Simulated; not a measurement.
# Which axis? Three views of IF₇

IF₇ in the orthorhombic space group Aea2, a = 9.810 Å, b = 8.897 Å and c = 6.862 Å. This is the relaxed structure, by PBEsol.

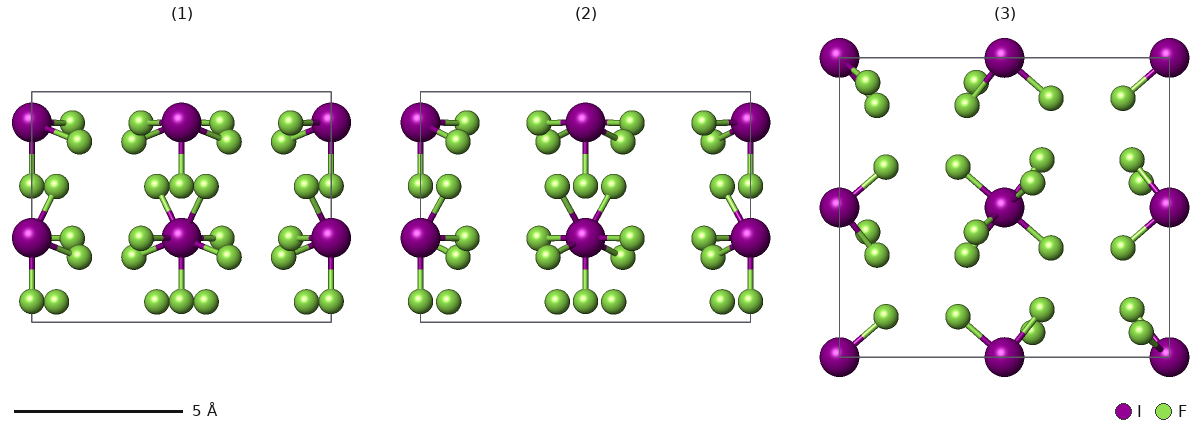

**Panel (1) looks down which axis?** Down a: its outline is spanned by b and c (8.90 by 6.86 Å), which the scale bar confirms.

**Panel (2) looks down which axis?** Down b: its outline is spanned by a and c (9.81 by 6.86 Å), which the scale bar confirms.

**Panel (3) looks down which axis?** Down c: its outline is spanned by a and b (9.81 by 8.90 Å), which the scale bar confirms.

The structure is taken as given: this run doesn't tell whether it is the form that the compound takes at room conditions.

Measured cost: 9 min on 4 threads of Arm Neoverse N1, shared host (cell relaxation, PBEsol, IF7, 16 atoms, k-mesh 3×5×5, cutoff 420 eV).
